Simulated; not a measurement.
## AlAs (F-43m): ε∞ along the axis against strain, fitted and tested on a withheld row

System: AlAs (F-43m), 1 Al and 1 As in the cell. From the study “AlAs (F-43m): modes against uniaxial strain along [001]”.

Method: DFT PBE, scalar-relativistic, plane waves, PAW; PAW set soft_1. Settings shared by all rows: cutoff 420 eV. Only the zone centre was solved, so an instability at another wavevector cannot show here.

Stress is positive in compression; energies are extrapolated to zero smearing, and E0 is that at rest; the edges not held and the atoms are relaxed in each cell.

The table, with one value held back:

```tsv
strain (%)	ε∞ along the axis
-4	9.2875
-3	9.3219
-2	9.3678
-1	9.4252
0	9.4937
1	?
2	9.6650
3	9.7673
4	9.8808
```

**Question.** Fit the rows given and predict the ε∞ along the axis at strain = 1 %.

**Law.** No simple law fixes how ε∞ follows the strain; it is smooth while the state stays the same, so a cubic is fitted. In symbols, ε∞ = c0 + c1 x + c2 x² + c3 x³, x in %.

**Fit.** Least squares on 8 rows gives c0 = 9.49379, c1 = 0.074327, c2 = 0.0056474 and c3 = -1.0260e-5.

```tsv
strain (%)	computed	fit	computed − fit
-4	9.2875	9.28750	0.00000
-3	9.3219	9.32191	-0.00001
-2	9.3678	9.36781	-0.00001
-1	9.4252	9.42512	0.00008
0	9.4937	9.49379	-0.00009
2	9.6650	9.66495	0.00005
3	9.7673	9.76732	-0.00002
4	9.8808	9.88080	0.00000
```

At zero strain ε∞ changes by 0.783 % for each percent of strain.

**Prediction.** At strain = 1 % the law predicts 9.57375. The computed value is 9.5739, 0.00015 above the prediction (under 0.1 % of it). The row lies between fitted rows, so this is an interpolation. The miss is 3.1 times the rms residual of the fit, 0.00005.

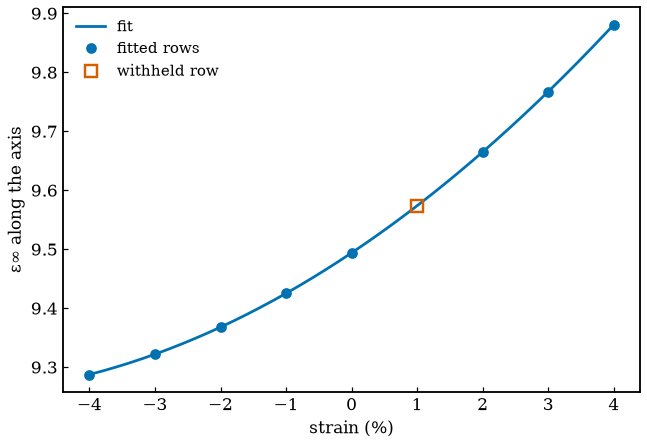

The rows, the fitted law and the withheld row.

Measured cost of this study's runs, whether or not they are used above (PBE, AlAs, 2 atoms, cutoff 420 eV), all on 4 threads of Arm Neoverse V2, shared host:

| run | k-mesh | runs | wall time |
| --- | --- | --- | --- |
| cell relaxation | 8×8×8 | 1 | 2.2 s |
| cell relaxation | 12×12×12 | 9 | 2.5 to 10 s each |
| DFPT phonons | 12×12×12 | 9 | 32 s to 2 min each |

[Logs are printed without paths, hosts, clocks, repeated set-up lines and the standing remarks that a program may print on its own settings, such as how far it seeks lower states.]

[Hosts, paths, dates, database ids (printed as entryN), source tags and the programs' standing remarks are cut or masked in the printed files.]
